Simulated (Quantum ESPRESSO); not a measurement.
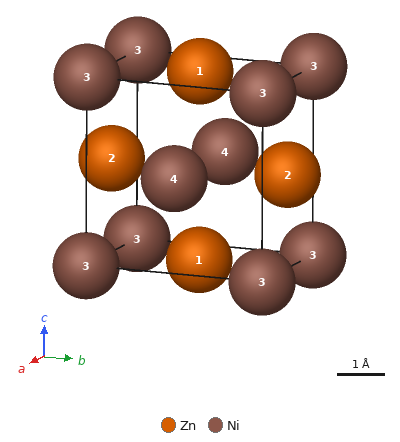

Fig. 1: The structure (spheres-only view of the cell of the calculation, seen slightly off an axis; atoms are numbered from 1 in the order of the input). An atom can appear more than once, as a periodic image.

**Fields calculation of ZnNi (part 1 of 3)**

ZnNi (P1, 4 atoms in the cell), computed with Kohn-Sham DFT of a periodic cell, PBE, DFT+U, GBRV 1.5 PBEsol, spin-polarised (Quantum ESPRESSO 7.5).

The structure derives from an entry of the Crystallography Open Database.

**Log**
```
This program is part of the open-source Quantum ESPRESSO suite
     for quantum simulation of materials; please cite
         "P. Giannozzi et al., J. Phys.:Condens. Matter 21 395502 (2009);
         "P. Giannozzi et al., J. Phys.:Condens. Matter 29 465901 (2017);
         "P. Giannozzi et al., J. Chem. Phys. 152 154105 (2020);
          URL
     in publications or presentations arising from this work. More details at

     IMPORTANT: XC functional enforced from input :
     Exchange-correlation= PBE
                           (   1   4   3   4   0   0   0)
     Any further DFT definition will be discarded
     Please, verify this is what you really want

     G-vector sticks info
     --------------------
     sticks:   dense  smooth     PW     G-vecs:    dense   smooth      PW
     Sum        1215     609    191                38303    13563    2293

     Using Slab Decomposition

     bravais-lattice index     =            0
     lattice parameter (alat)  =       5.4586  a.u.
     unit-cell volume          =     331.9664 (a.u.)^3
     number of atoms/cell      =            4
     number of atomic types    =            3
     number of electrons       =        76.00
     number of Kohn-Sham states=           53
     kinetic-energy cutoff     =      45.0000  Ry
     charge density cutoff     =     360.0000  Ry
     scf convergence threshold =      8.0E-10
     mixing beta               =       0.3000
     number of iterations used =           16  plain     mixing
     Exchange-correlation= PBE
                           (   1   4   3   4   0   0   0)
     Hubbard projectors: ortho-atomic
     Hubbard parameters of DFT+U (Dudarev formulation) in eV:
     U(Ni1-3d) =  4.5000
     U(Ni2-3d) =  4.5000

     Internal variables: lda_plus_u =T, lda_plus_u_kind = 0

     Internal variables: orbital_resolved =F, hub_pot_fix =F, apply_U = F

     celldm(1)=   5.458593  celldm(2)=   0.000000  celldm(3)=   0.000000
     celldm(4)=   0.000000  celldm(5)=   0.000000  celldm(6)=   0.000000

     crystal axes: (cart. coord. in units of alat)
               a(1) = (  -0.999976  -0.001777   0.006687 )
               a(2) = (  -0.004909   1.003580   1.005419 )
               a(3) = (   0.008464   1.015103  -1.016942 )

     reciprocal axes: (cart. coord. in units 2 pi/alat)
               b(1) = ( -1.000071  0.001723 -0.006603 )
               b(2) = (  0.002440  0.498207  0.497326 )
               b(3) = ( -0.004163  0.492573 -0.491692 )

     PseudoPot. # 1 for Zn read from file:
     zn_pbesol_v1.uspp.F.UPF
     Pseudo is Ultrasoft, Zval = 20.0
     Generated by new atomic code, or converted to UPF format
     Using radial grid of  943 points,  6 beta functions with:
                l(1) =   0
                l(2) =   0
                l(3) =   1
                l(4) =   1
                l(5) =   2
                l(6) =   2
     Q(r) pseudized with  8 coefficients,  rinner =    1.100   1.100   1.100
                                                       1.100   1.100

     PseudoPot. # 2 for Ni read from file:
     ni_pbesol_v1.4.uspp.F.UPF
     Pseudo is Ultrasoft + core correction, Zval = 18.0
     Generated by new atomic code, or converted to UPF format
     Using radial grid of  865 points,  6 beta functions with:
                l(1) =   0
                l(2) =   0
                l(3) =   1
                l(4) =   1
                l(5) =   2
                l(6) =   2
     Q(r) pseudized with 10 coefficients,  rinner =    0.980   0.980   0.980
                                                       0.980   0.980

     PseudoPot. # 3 for Ni read from file:
     ni_pbesol_v1.4.uspp.F.UPF
     Pseudo is Ultrasoft + core correction, Zval = 18.0
     Generated by new atomic code, or converted to UPF format
     Using radial grid of  865 points,  6 beta functions with:
                l(1) =   0
                l(2) =   0
                l(3) =   1
                l(4) =   1
                l(5) =   2
                l(6) =   2
     Q(r) pseudized with 10 coefficients,  rinner =    0.980   0.980   0.980
                                                       0.980   0.980

     atomic species   valence    mass     pseudopotential
     Zn               20.00    65.38000     Zn( 1.00)
     Ni1              18.00    58.69340     Ni( 1.00)
     Ni2              18.00    58.69340     Ni( 1.00)

     Starting magnetic structure
     atomic species   magnetization
     Zn              0.000
     Ni1             0.056
     Ni2            -0.056

     No symmetry found

   Cartesian axes

     site n.     atom                  positions (alat units)
         1        Zn     tau(   1) = (  -0.5032446   0.5024397   0.5044203  )
         2        Zn     tau(   2) = (  -0.4987538   1.5049313   0.5029579  )
         3        Ni1    tau(   3) = (  -0.9877715   1.0117781  -1.0080263  )
         4        Ni2    tau(   4) = (  -0.0030727   1.0146625  -0.0090244  )

     number of k points=    19  Gaussian smearing, width (Ry)=  0.0073
                       cart. coord. in units 2pi/alat
        k(    1) = (   0.0000000   0.0000000   0.0000000), wk =   0.0277778
        k(    2) = (  -0.0013878   0.1641910  -0.1638975), wk =   0.0555556
        k(    3) = (   0.0008133   0.1660690   0.1657754), wk =   0.0555556
        k(    4) = (  -0.0005745   0.3302600   0.0018779), wk =   0.0555556
        k(    5) = (   0.0022011   0.0018779   0.3296729), wk =   0.0555556
        k(    6) = (  -0.2500178   0.0004308  -0.0016509), wk =   0.0555556
        k(    7) = (  -0.2514056   0.1646219  -0.1655483), wk =   0.0555556
        k(    8) = (  -0.2486300  -0.1637602   0.1622466), wk =   0.0555556
        k(    9) = (  -0.2492044   0.1664998   0.1641246), wk =   0.0555556
        k(   10) = (  -0.2505922   0.3306909   0.0002271), wk =   0.0555556
        k(   11) = (  -0.2478167   0.0023088   0.3280221), wk =   0.0555556
        k(   12) = (  -0.2508311  -0.1656381  -0.1674263), wk =   0.0555556
        k(   13) = (  -0.2522189  -0.0014471  -0.3313238), wk =   0.0555556
        k(   14) = (  -0.2494433  -0.3298292  -0.0035288), wk =   0.0555556
        k(   15) = (   0.5000356  -0.0008617   0.0033017), wk =   0.0277778
        k(   16) = (   0.4986478   0.1633293  -0.1605958), wk =   0.0555556
        k(   17) = (   0.5008489   0.1652073   0.1690771), wk =   0.0555556
        k(   18) = (   0.4994611   0.3293983   0.0051797), wk =   0.0555556
        k(   19) = (   0.5022367   0.0010163   0.3329746), wk =   0.0555556

     Dense  grid:    38303 G-vectors     FFT dimensions: (  36,  48,  48)

     Smooth grid:    13563 G-vectors     FFT dimensions: (  24,  36,  36)

     Check: negative core charge=   -0.000004
     Generating pointlists ...
     new r_m :   0.3559 (alat units)  1.9427 (a.u.) for type    1
     new r_m :   0.3559 (alat units)  1.9427 (a.u.) for type    2
     new r_m :   0.3567 (alat units)  1.9472 (a.u.) for type    3

     Initial potential from superposition of free atoms

     starting charge      71.9997, renormalised to      76.0000

     STARTING HUBBARD OCCUPATIONS:

     =================== HUBBARD OCCUPATIONS ===================
     ------------------------ ATOM    3 ------------------------
     Tr[ns(  3)] (up, down, total) =   5.00000  3.00000  8.00000
     Atomic magnetic moment for atom   3 =   2.00000
     SPIN  1
     eigenvalues:
       1.000  1.000  1.000  1.000  1.000
     eigenvectors (columns):
       1.000  0.000  0.000  0.000  0.000
       0.000  1.000  0.000  0.000  0.000
       0.000  0.000  1.000  0.000  0.000
       0.000  0.000  0.000  1.000  0.000
       0.000  0.000  0.000  0.000  1.000
     occupation matrix ns (before diag.):
       1.000  0.000  0.000  0.000  0.000
       0.000  1.000  0.000  0.000  0.000
       0.000  0.000  1.000  0.000  0.000
       0.000  0.000  0.000  1.000  0.000
       0.000  0.000  0.000  0.000  1.000
     SPIN  2
     eigenvalues:
       0.600  0.600  0.600  0.600  0.600
     eigenvectors (columns):
       1.000  0.000  0.000  0.000  0.000
       0.000  1.000  0.000  0.000  0.000
       0.000  0.000  1.000  0.000  0.000
       0.000  0.000  0.000  1.000  0.000
       0.000  0.000  0.000  0.000  1.000
     occupation matrix ns (before diag.):
       0.600  0.000  0.000  0.000  0.000
       0.000  0.600  0.000  0.000  0.000
       0.000  0.000  0.600  0.000  0.000
       0.000  0.000  0.000  0.600  0.000
       0.000  0.000  0.000  0.000  0.600
     ------------------------ ATOM    4 ------------------------
     Tr[ns(  4)] (up, down, total) =   3.00000  5.00000  8.00000
     Atomic magnetic moment for atom   4 =  -2.00000
     SPIN  1
     eigenvalues:
       0.600  0.600  0.600  0.600  0.600
     eigenvectors (columns):
       1.000  0.000  0.000  0.000  0.000
       0.000  1.000  0.000  0.000  0.000
       0.000  0.000  1.000  0.000  0.000
       0.000  0.000  0.000  1.000  0.000
       0.000  0.000  0.000  0.000  1.000
     occupation matrix ns (before diag.):
       0.600  0.000  0.000  0.000  0.000
       0.000  0.600  0.000  0.000  0.000
       0.000  0.000  0.600  0.000  0.000
       0.000  0.000  0.000  0.600  0.000
       0.000  0.000  0.000  0.000  0.600
     SPIN  2
     eigenvalues:
       1.000  1.000  1.000  1.000  1.000
     eigenvectors (columns):
       1.000  0.000  0.000  0.000  0.000
       0.000  1.000  0.000  0.000  0.000
       0.000  0.000  1.000  0.000  0.000
       0.000  0.000  0.000  1.000  0.000
       0.000  0.000  0.000  0.000  1.000
     occupation matrix ns (before diag.):
       1.000  0.000  0.000  0.000  0.000
       0.000  1.000  0.000  0.000  0.000
       0.000  0.000  1.000  0.000  0.000
       0.000  0.000  0.000  1.000  0.000
       0.000  0.000  0.000  0.000  1.000

     Number of occupied Hubbard levels =   16.0000

     Atomic wfc used for Hubbard projectors are orthogonalized

     Starting wfcs are   52 randomized atomic wfcs +    1 random wfcs

     Self-consistent Calculation

     iteration #  1     ecut=    45.00 Ry     beta= 0.30
     Davidson diagonalization with overlap
     ethr =  1.00E-02,  avg # of iterations =  4.8

     =================== HUBBARD OCCUPATIONS ===================
     ------------------------ ATOM    3 ------------------------
     Tr[ns(  3)] (up, down, total) =   4.55622  4.06424  8.62046
     Atomic magnetic moment for atom   3 =   0.49198
     SPIN  1
     eigenvalues:
       0.888  0.891  0.896  0.940  0.941
     eigenvectors (columns):
      -0.008  0.001  0.005  0.508  0.861
      -0.399  0.770  0.498  0.006 -0.012
      -0.540 -0.636  0.551 -0.012  0.000
       0.001  0.016 -0.000 -0.861  0.508
       0.741 -0.048  0.670  0.002  0.003
     occupation matrix ns (before diag.):
       0.941 -0.000 -0.000  0.000  0.000
      -0.000  0.892  0.001 -0.001  0.003
      -0.000  0.001  0.892  0.001  0.003
       0.000 -0.001  0.001  0.941 -0.000
       0.000  0.003  0.003 -0.000  0.892
     SPIN  2
     eigenvalues:
       0.729  0.755  0.761  0.909  0.910
     eigenvectors (columns):
      -0.003  0.006  0.001 -0.868  0.496
       0.038  0.791  0.611  0.010  0.007
      -0.988 -0.061  0.140  0.000 -0.005
       0.004  0.009  0.006 -0.496 -0.868
       0.148 -0.609  0.779 -0.002  0.002
     occupation matrix ns (before diag.):
       0.910 -0.001 -0.000 -0.000  0.000
      -0.001  0.757  0.001 -0.002  0.003
      -0.000  0.001  0.729  0.001  0.004
      -0.000 -0.002  0.001  0.910 -0.000
       0.000  0.003  0.004 -0.000  0.758
     ------------------------ ATOM    4 ------------------------
     Tr[ns(  4)] (up, down, total) =   4.06466  4.55620  8.62086
     Atomic magnetic moment for atom   4 =  -0.49155
     SPIN  1
     eigenvalues:
       0.729  0.755  0.761  0.909  0.910
     eigenvectors (columns):
      -0.002  0.006  0.001 -0.860  0.511
       0.039  0.806  0.590  0.010  0.006
      -0.987 -0.060  0.147 -0.000 -0.004
       0.004  0.009  0.006 -0.511 -0.860
       0.154 -0.588  0.794 -0.003  0.002
     occupation matrix ns (before diag.):
       0.910 -0.001 -0.000 -0.000  0.001
      -0.001  0.757  0.001 -0.002  0.003
      -0.000  0.001  0.730  0.001  0.005
      -0.000 -0.002  0.001  0.910 -0.000
       0.001  0.003  0.005 -0.000  0.758
     SPIN  2
     eigenvalues:
       0.888  0.891  0.896  0.940  0.941
     eigenvectors (columns):
      -0.009  0.002 -0.004 -0.504  0.864
      -0.378  0.784 -0.492 -0.006 -0.011
      -0.557 -0.617 -0.556  0.013  0.000
       0.002  0.015  0.001  0.864  0.504
       0.740 -0.064 -0.670 -0.001  0.003
     occupation matrix ns (before diag.):
       0.941 -0.000 -0.000  0.000  0.000
      -0.000  0.892  0.001 -0.001  0.003
      -0.000  0.001  0.891  0.001  0.003
       0.000 -0.001  0.001  0.941  0.000
       0.000  0.003  0.003  0.000  0.892

     Number of occupied Hubbard levels =   17.2413

     total energy              =   -1588.29740588 Ry
     estimated scf accuracy    <      66.63818331 Ry

     total magnetization       =     0.00 Bohr mag/cell
     absolute magnetization    =     1.53 Bohr mag/cell

     iteration #  2     ecut=    45.00 Ry     beta= 0.30
     Davidson diagonalization with overlap
     ethr =  1.00E-02,  avg # of iterations =  3.2

     total energy              =   -1607.58284264 Ry
     estimated scf accuracy    <      19.54922135 Ry

     total magnetization       =    -0.00 Bohr mag/cell
     absolute magnetization    =     2.59 Bohr mag/cell

     iteration #  3     ecut=    45.00 Ry     beta= 0.30
     Davidson diagonalization with overlap
     ethr =  1.00E-02,  avg # of iterations =  2.0

     total energy              =   -1609.66096017 Ry
     estimated scf accuracy    <       5.32268749 Ry

     total magnetization       =     0.00 Bohr mag/cell
     absolute magnetization    =     0.39 Bohr mag/cell

     iteration #  4     ecut=    45.00 Ry     beta= 0.30
     Davidson diagonalization with overlap
     ethr =  7.00E-03,  avg # of iterations =  1.2

     total energy              =   -1609.80914054 Ry
     estimated scf accuracy    <       0.96494862 Ry

     total magnetization       =     0.00 Bohr mag/cell
     absolute magnetization    =     1.15 Bohr mag/cell

     iteration #  5     ecut=    45.00 Ry     beta= 0.30
     Davidson diagonalization with overlap
     ethr =  1.27E-03,  avg # of iterations =  2.2

     total energy              =   -1609.96274168 Ry
     estimated scf accuracy    <       0.04713234 Ry

     total magnetization       =    -0.01 Bohr mag/cell
     absolute magnetization    =     0.94 Bohr mag/cell

     iteration #  6     ecut=    45.00 Ry     beta= 0.30
     Davidson diagonalization with overlap
     ethr =  6.20E-05,  avg # of iterations =  3.6

     total energy              =   -1609.97262187 Ry
     estimated scf accuracy    <       0.03626096 Ry

     total magnetization       =     0.07 Bohr mag/cell
     absolute magnetization    =     0.77 Bohr mag/cell

     iteration #  7     ecut=    45.00 Ry     beta= 0.30
     Davidson diagonalization with overlap
     ethr =  4.77E-05,  avg # of iterations =  1.0

     total energy              =   -1609.97094213 Ry
     estimated scf accuracy    <       0.06299033 Ry

     total magnetization       =    -0.23 Bohr mag/cell
     absolute magnetization    =     0.74 Bohr mag/cell

     iteration #  8     ecut=    45.00 Ry     beta= 0.30
     Davidson diagonalization with overlap
     ethr =  4.77E-05,  avg # of iterations =  2.8

     total energy              =   -1609.97720960 Ry
     estimated scf accuracy    <       0.00154500 Ry

     total magnetization       =     0.00 Bohr mag/cell
     absolute magnetization    =     0.57 Bohr mag/cell

     iteration #  9     ecut=    45.00 Ry     beta= 0.30
     Davidson diagonalization with overlap
     ethr =  2.03E-06,  avg # of iterations =  4.1

     total energy              =   -1609.97643464 Ry
     estimated scf accuracy    <       0.00321860 Ry

     total magnetization       =     0.01 Bohr mag/cell
     absolute magnetization    =     0.53 Bohr mag/cell

     iteration # 10     ecut=    45.00 Ry     beta= 0.30
     Davidson diagonalization with overlap
     ethr =  2.03E-06,  avg # of iterations =  2.0

     total energy              =   -1609.97696227 Ry
     estimated scf accuracy    <       0.00142601 Ry

     total magnetization       =     0.02 Bohr mag/cell
     absolute magnetization    =     0.52 Bohr mag/cell

     iteration # 11     ecut=    45.00 Ry     beta= 0.30
     Davidson diagonalization with overlap
     ethr =  1.88E-06,  avg # of iterations =  1.0

     total energy              =   -1609.97724020 Ry
     estimated scf accuracy    <       0.00279540 Ry

     total magnetization       =    -0.00 Bohr mag/cell
     absolute magnetization    =     0.53 Bohr mag/cell

     iteration # 12     ecut=    45.00 Ry     beta= 0.30
     Davidson diagonalization with overlap
     ethr =  1.88E-06,  avg # of iterations =  1.0

     total energy              =   -1609.97697495 Ry
     estimated scf accuracy    <       0.00253214 Ry

     total magnetization       =     0.00 Bohr mag/cell
     absolute magnetization    =     0.56 Bohr mag/cell

     iteration # 13     ecut=    45.00 Ry     beta= 0.30
     Davidson diagonalization with overlap
     ethr =  1.88E-06,  avg # of iterations =  1.9

     total energy              =   -1609.97734163 Ry
     estimated scf accuracy    <       0.00091870 Ry

     total magnetization       =    -0.02 Bohr mag/cell
     absolute magnetization    =     0.47 Bohr mag/cell

     iteration # 14     ecut=    45.00 Ry     beta= 0.30
     Davidson diagonalization with overlap
     ethr =  1.21E-06,  avg # of iterations =  1.0

     total energy              =   -1609.97734442 Ry
     estimated scf accuracy    <       0.00078387 Ry

     total magnetization       =    -0.04 Bohr mag/cell
     absolute magnetization    =     0.46 Bohr mag/cell

     iteration # 15     ecut=    45.00 Ry     beta= 0.30
     Davidson diagonalization with overlap
     ethr =  1.03E-06,  avg # of iterations =  1.0

     total energy              =   -1609.97716671 Ry
     estimated scf accuracy    <       0.00074966 Ry

     total magnetization       =    -0.03 Bohr mag/cell
     absolute magnetization    =     0.45 Bohr mag/cell

     iteration # 16     ecut=    45.00 Ry     beta= 0.30
     Davidson diagonalization with overlap
     ethr =  9.86E-07,  avg # of iterations =  1.3

     total energy              =   -1609.97733523 Ry
     estimated scf accuracy    <       0.00049365 Ry

     total magnetization       =    -0.02 Bohr mag/cell
     absolute magnetization    =     0.34 Bohr mag/cell

     iteration # 17     ecut=    45.00 Ry     beta= 0.30
     Davidson diagonalization with overlap
     ethr =  6.50E-07,  avg # of iterations =  1.1

     total energy              =   -1609.97740801 Ry
     estimated scf accuracy    <       0.00002583 Ry

     total magnetization       =    -0.01 Bohr mag/cell
     absolute magnetization    =     0.31 Bohr mag/cell
```

The Quantum ESPRESSO run behind this (4 atoms in its input) took 2.8 min of wall time on one thread of AMD EPYC 7R43 (Zen 3). The host was shared with other jobs, which can slow a run.
